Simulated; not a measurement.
Field-gradient calculation of Fe

Fe (P-1, 1 atom in the cell), computed with DFT, PBE, PAW with the program's default frozen-core files, scalar-relativistic, spin-polarised.

The structure derives from a Materials Project entry. It belongs to a series of runs on one base structure; here: equal xy, yz and zx shear strains of -1 %, PAW files. Figures and captions count atoms from 1; the log counts them from 0 in places.

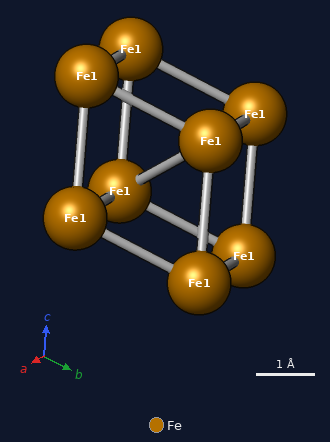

Figure 1. The structure (ball-and-stick view of the reduced cell, seen slightly off an axis; atoms are numbered from 1 in the order of the input). Near neighbours in the crystal (not all of them lie inside the picture): Fe has 8 Fe at 2.44 to 2.48 Å.

**The input**
```yaml
crystal:
  lattice:
    - [-0.0195342243, 1.9319141648, 1.9553964638]
    - [1.4886141841, -0.0173177244, 1.9576129638]
    - [1.4887310114, 1.934247492, -0.017200897]
  atoms:
    - { symbol: Fe, position: [0.0, 0.0, 0.0], spin: 3.0 }
magnetization:
  spin_polarized: true
kpoints:
  mp_grid: { grid: [16, 16, 16] }
scf:
  occupations: { method: fermi_dirac, width: 0.05 }
hamiltonian:
  xc: pbe
  pseudopotentials: { kind: paw }
output:
  forces: true
  stress: true
  eigenvalues: true
  efg: { contact_densities: true }
  write_density: true
  write_potential: true
  elf: true
  volumetric_format: npy
```

Hardware: 1 thread of Intel Xeon (Granite Rapids), 64 GiB of memory available, shared host.

Command:
```bash
dft run input.yaml --threads 1 --pin off --max-ram 3072MiB --backend cpu --events-out ev --progress --plain --runs-dir out
```

**Output**
```
Engine: dft, x86_64-unknown-linux-gnu
Pseudopotentials: kind: paw
Pseudopotential: Fe, paw, valence charge 16, recommended cutoff 420 eV (normal), Fe.paw
Functional definition: PBE
  parameter kappa = 0.804
  parameter beta = 0.06672455060314922
  exchange = pbe_x(kappa = kappa, mu = beta*pi^2/3)
  correlation = pbe_c(beta = beta)
Crystal: 1 atoms, lattice volume = 11.434 Å³
Basis set: ecut = 420 eV, 221 PW (Γ), exchange–correlation on 40×36×36 points (8 copies of the dense FFT grid, shifted against one another)
Bands: 14, of which v1, the nominal top of the filled ones, is band 8 counted from 1 (7 counted from 0)
Symmetry: 2 space group operations
Space group: P-1 (ITA 2), of the structure as read, at distance tolerance 2.3e-5 Å
Magnetic group: BNS 2.4 (UNI 4), of the structure as read, at distance tolerance 2.3e-5 Å
k-points: 2052 of 4096
Non-local potential: Fe, projectors of the file, l = 0: 3, l = 1: 2, l = 2: 3, l = 3: 1
PAW form: soft (Blöchl's): semilocal exchange-correlation on the pseudo side does not see the compensation charge
PAW one-centre angular grid: Fe, 590 points (default); XC on 64 Gauss nodes
Initial density: superposition of atomic densities (chi_scale 0.1, normalization cell)
Starting moments: Σ|m| = 3 μB on 1 of 1 site
Initial wavefunctions: pseudopotential atomic-orbital guess
Functional: x = pbe(κ = 0.804, μ = 0.2195149727645171), c = pbe(β = 0.06672455060314922)
SCF iter   1: F=—  HF=-4480.611997 eV  |F-HF|=—  |Δ(HF+E_count)|=         —  Δρ=1.36e-1 (↑1.36e-1 ↓4.86e-2)  dr2=1.62e0  dr2_m=5.36e-1  M=2.123 μB ∫|m|=2.154 μB  β_m=0.30  ethr=3.10e-3  ⟨swp⟩=4.9  Hψ=275672  notcnv=0
Mixer restart at iter 1: flushing history
preconditioner: auto → none  [metal: Δε(μ)=0.001 eV  Ē_g=14.397 eV  σ=0.050 eV  W_gap=0.01  n_scr=0 (ndim 8)  ℏωp=31.1 eV  f_vac=0.000  D(μ)=1.13/eV (n_scr^D=14)]
SCF iter   2: F=—  HF=-4479.864945 eV  |F-HF|=—  |Δ(HF+E_count)|=   7.47e-1  Δρ=3.13e-2 (↑2.19e-2 ↓3.13e-2)  dr2=4.61e-2  dr2_m=5.20e-2  M=2.316 μB ∫|m|=2.376 μB  β_m=0.30  ethr=3.10e-3  ⟨swp⟩=3.2  Hψ=144171  notcnv=0  defer=3920
SCF iter   3: F=—  HF=-4480.106649 eV  |F-HF|=—  |Δ(HF+E_count)|=   2.42e-1  Δρ=2.41e-2 (↑1.87e-2 ↓2.41e-2)  dr2=3.24e-3  dr2_m=4.59e-2  M=2.261 μB ∫|m|=2.331 μB  β_m=0.60  ethr=2.88e-4  ⟨swp⟩=3.3  Hψ=120933  notcnv=0  defer=3995
SCF iter   4: F=—  HF=-4480.440832 eV  |F-HF|=—  |Δ(HF+E_count)|=   3.34e-1  Δρ=5.19e-3 (↑5.00e-3 ↓5.19e-3)  dr2=5.66e-3  dr2_m=9.92e-4  M=2.224 μB ∫|m|=2.327 μB  β_m=0.72  ethr=2.02e-5  ⟨swp⟩=2.7  Hψ=122059  notcnv=0  defer=3997
SCF iter   5: F=—  HF=-4480.466076 eV  |F-HF|=—  |Δ(HF+E_count)|=   2.52e-2  Δρ=3.66e-3 (↑3.66e-3 ↓2.12e-3)  dr2=2.60e-3  dr2_m=1.05e-4  M=2.214 μB ∫|m|=2.326 μB  β_m=0.78  ethr=2.02e-5  ⟨swp⟩=2.3  Hψ=110476  notcnv=0  defer=4003
SCF iter   6: F=—  HF=-4480.467807 eV  |F-HF|=—  |Δ(HF+E_count)|=   1.73e-3  Δρ=2.00e-4 (↑1.62e-4 ↓2.00e-4)  dr2=8.25e-7  dr2_m=3.01e-6  M=2.204 μB ∫|m|=2.319 μB  β_m=0.89  ethr=1.62e-5  ⟨swp⟩=2.3  Hψ=95524  notcnv=0  defer=4054
SCF iter   7: F=—  HF=-4480.467814 eV  |F-HF|=—  |Δ(HF+E_count)|=   6.72e-6  Δρ=2.99e-5 (↑2.99e-5 ↓2.88e-5)  dr2=8.04e-8  dr2_m=6.13e-8  M=2.204 μB ∫|m|=2.319 μB  β_m=0.95  ethr=5.16e-9  ⟨swp⟩=2.2  Hψ=93145  notcnv=0  defer=4050
SCF iter   8: F=—  HF=-4480.467814 eV  |F-HF|=—  |Δ(HF+E_count)|=   2.23e-7  Δρ=9.09e-6 (↑7.71e-6 ↓9.09e-6)  dr2=2.00e-8  dr2_m=1.00e-9  M=2.204 μB ∫|m|=2.319 μB  β_m=0.97  ethr=5.03e-10  ⟨swp⟩=2.3  Hψ=81373  notcnv=0  defer=4050
SCF iter   9: F=-4480.467814 eV  HF=-4480.467814 eV  |F-HF|=8.48e-10  |Δ(HF+E_count)|=  7.09e-11  Δρ=2.35e-6 (↑1.56e-6 ↓2.35e-6)  dr2=1.14e-9  dr2_m=5.98e-11  M=2.204 μB ∫|m|=2.319 μB  ethr=1.25e-10  ⟨swp⟩=7.9  Hψ=305138  notcnv=0
SCF 1 converged in 9 iterations: F = -4480.467814 eV  dr2 = 1.14e-9
  greatest PAW one-centre occupation: 1.001 electrons in one spin orbital (limit 2), on the Fe atom at site 0 (counted from 0), in its partial waves of l = 1
SCF converged after 9 iterations
Magnetization: 2.2036 μB (9.1018 up, 6.8982 down)
Absolute magnetization: 2.3195 μB (∫|ρ↑−ρ↓|, with the PAW one-centre terms)
Spin contamination: 0.0376 ħ² per cell (⟨S²⟩ above its minimum at these occupations)
Per-site moments (μB) at R_I (Å): [(2.248244647465544, 1.0068658797854166)]
Free energy (F): -4480.467814 eV
Harris-Foulkes:  -4480.467814 eV  (|F-HF|=8.48e-10)
Internal energy: -4480.458661 eV  (E = F + TS)
E sigma→0 (E₀):  -4480.463238 eV
Entropy (-TS):   -0.009153 eV (-9.153 meV/atom)
Fermi energy:    18.409915 eV
--- Per-component energies (eV) ---
  E_band       = -213.691282
  E_kinetic    = 350.331295
  E_local      = -2072.615252  (includes V_loc(G=0)·N_el)
  E_nonlocal   = 218.556346
  E_hartree    = 870.332736
  E_xc         = -117.859600
  E_vxc        = -151.765109  (∫ρ·V_xc dr)
  E_paw        = -1366.320261  (= ΣΔE_a)
  E_vpaw       = -298.866947  (= ΣTr[D̂ρ^β])
  E_aug_tail   = 0.000927  (compensation charges beyond the density's cutoff)
  E_ewald      = -2362.884851
  E_smearing   = -0.009153  (= −TS)
  E_closure    = 0.000000  (closes the sum)
  Σ components = -4480.467814   (vs F -4480.467814, Δ=0.00e0)
--- Forces (eV/Å), atoms counted from 1 ---
  atom   1  Fe     0.00000000     0.00000000     0.00000000
  max |Σ_I F_I| component: 0.00e0 eV/Å
--- Stress (GPa, compression-positive) ---
       -5.738232       0.947089       0.792902
        0.947085       3.245601       0.803228
        0.792900       0.803228       1.467014
  P = ⅓ Tr σ = -0.3419 GPa (-3.419 kbar)
--- PAW observables at the nuclei: V_zz in 10²¹ V/m², potentials from the cell's mean, atoms counted from 1 ---
  atom   1  Fe V_zz =    +0.706043   η = 0.4521   by run symmetry: allowed
            electrostatic potential = -3212.881567 V   contact ρ = 100579.107400 e/Å³   contact ρ_s (e/Å³): all electrons -3.765641, valence +1.782094
--- Band table (eV; the first three rows and the last of 4104) ---
  k-point 0 ↑: bands = ["-69.6855", "-35.4951", "-35.4871", "-35.4717", "9.8931", "15.9410", "16.0516", "16.3763", "17.0718", "17.4622", "41.5963", "43.0497", "43.4396", "47.6138"]
  k-point 1 ↑: bands = ["-69.6827", "-35.5067", "-35.4889", "-35.4786", "10.0503", "15.9512", "16.0615", "16.4008", "17.0425", "17.4450", "41.0725", "42.4610", "43.3434", "47.1116"]
  k-point 2 ↑: bands = ["-69.6745", "-35.5478", "-35.5011", "-35.4831", "10.5096", "15.9478", "16.0199", "16.5620", "16.9776", "17.4093", "39.0592", "41.7250", "43.1200", "46.1708"]
  k-point 2051 ↓: bands = ["-66.9404", "-33.3415", "-33.0091", "-32.8649", "14.7455", "16.9978", "18.8937", "19.5884", "20.3772", "21.0091", "27.0096", "36.7327", "39.4963", "42.5724"]
```

**File rho_z.tsv**
```
# z_ang	rho[e/angstrom^3]	rho_spin[e/angstrom^3]
# format = dft-planar-average/11
# lattice	-0.019534224	1.931914165	1.955396464
# lattice	1.488614184	-0.017317724	1.957612964
# lattice	1.488731011	1.934247492	-0.017200897
# sites	1
# site	26	0.000000000	0.000000000	0.000000000
0.000000	3.428033e0	5.217035e-1
0.135605	3.183616e0	4.851817e-1
0.271210	2.567388e0	3.907003e-1
0.406814	1.835252e0	2.741135e-1
0.542419	1.202438e0	1.694163e-1
0.678024	7.573931e-1	9.240256e-2
0.813629	4.948346e-1	4.338039e-2
0.949234	3.676264e-1	1.609080e-2
1.084839	3.181109e-1	2.856831e-3
1.220443	3.058016e-1	-1.166011e-3
1.356048	3.181109e-1	2.856831e-3
1.491653	3.676264e-1	1.609080e-2
1.627258	4.948346e-1	4.338039e-2
1.762863	7.573931e-1	9.240256e-2
1.898468	1.202438e0	1.694163e-1
2.034072	1.835252e0	2.741135e-1
2.169677	2.567388e0	3.907003e-1
2.305282	3.183616e0	4.851817e-1
```

**File v_z.tsv**
```
# z_ang	v_es[eV]	v_tot_up[eV]	v_tot_dn[eV]
# format = dft-planar-average/11
# xc	pbe
# density_cutoff_ev	1680
# datasets	Fe=:simpson_from_first_knot:soft
# lattice	-0.019534224	1.931914165	1.955396464
# lattice	1.488614184	-0.017317724	1.957612964
# lattice	1.488731011	1.934247492	-0.017200897
# sites	1
# site	26	0.000000000	0.000000000	0.000000000
0.000000	-2.094944e-2	-1.552785e1	-1.506804e1
0.135605	4.309821e-1	-1.492783e1	-1.445928e1
0.271210	1.762440e0	-1.317216e1	-1.268115e1
0.406814	3.897598e0	-1.038900e1	-9.881058e0
0.542419	6.676345e0	-6.812784e0	-6.329361e0
0.678024	9.813942e0	-2.811820e0	-2.431582e0
0.813629	1.289064e1	1.100143e0	1.280643e0
0.949234	1.542566e1	4.316319e0	4.234426e0
1.084839	1.701184e1	6.318510e0	6.007429e0
1.220443	1.752074e1	6.959765e0	6.557598e0
1.356048	1.701184e1	6.318510e0	6.007429e0
1.491653	1.542566e1	4.316319e0	4.234426e0
1.627258	1.289064e1	1.100143e0	1.280643e0
1.762863	9.813942e0	-2.811820e0	-2.431582e0
1.898468	6.676345e0	-6.812784e0	-6.329361e0
2.034072	3.897598e0	-1.038900e1	-9.881058e0
2.169677	1.762440e0	-1.317216e1	-1.268115e1
2.305282	4.309821e-1	-1.492783e1	-1.445928e1
```

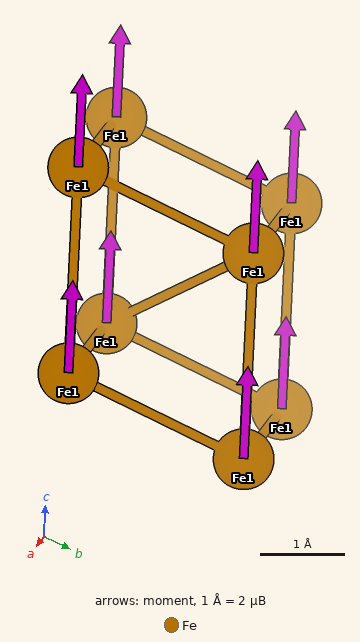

Figure 2. Magnetic moments of the sites as pink arrows (ball-and-stick view of the reduced cell, seen slightly off an axis; atoms are numbered from 1 in the order of the input); small moments hardly show. The run is collinear, so the axis drawn is arbitrary. Site moments: Fe1 (2.25 μB). They are counted near the atoms and needn't add up to the moment of the cell.

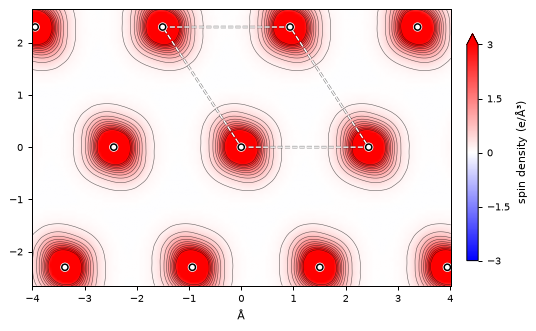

Figure 3. Spin density (up minus down) on the (011̄) plane of the conventional cell. Circles mark the nuclei in the plane (Fe). The section cuts through Fe sites. The cell of the calculation (1 atoms) carries 2.2 μB net. The fields are those of the smooth PAW valence density.

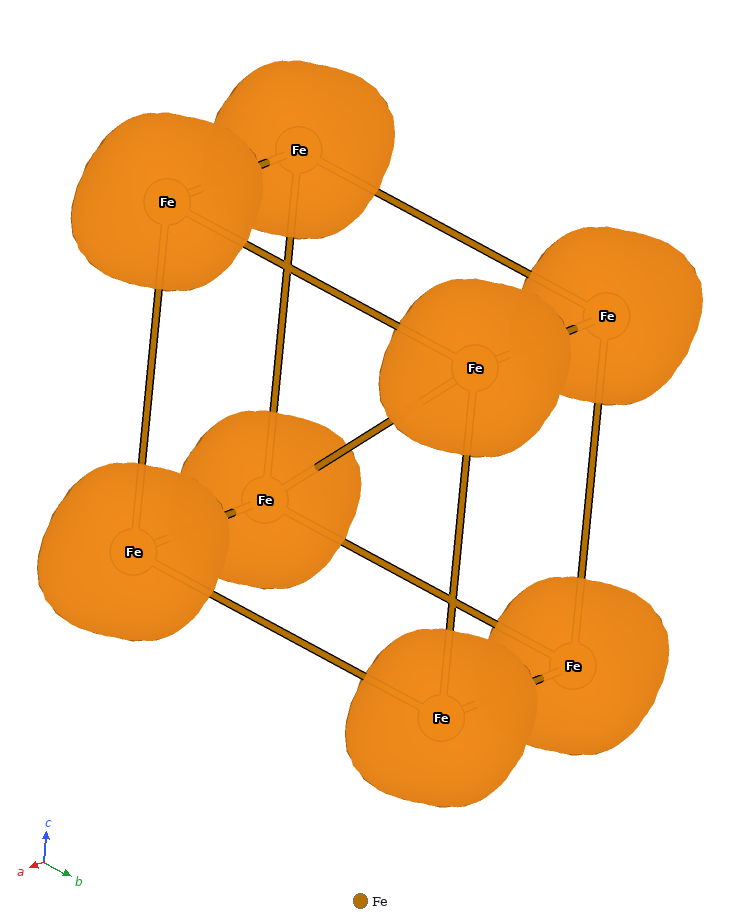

Figure 4. Isosurface of the spin density at +0.5 e/Å³ (orange), seen slightly off an axis. Sticks mark near contacts. The outline is the cell set on symmetry axes. The cell of the calculation (1 atoms) carries 2.2 μB net.

**Results in brief**

- outcome: converged
- space group (tolerance 0.01 Å): P-1 (2)
- electrons treated: 16
- free energy: −4480.4678 eV
- Fermi energy: 18.410 eV
- net moment of the cell: 2.20 μB
- integrated absolute moment: 2.32 μB
- pressure: −0.34 GPa
- field gradient V_zz (10²¹ V/m²): Fe 0.71
- largest force (length of the vector): under 0.001 eV/Å
- wall time: 49 s
- peak memory: 0.93 GiB
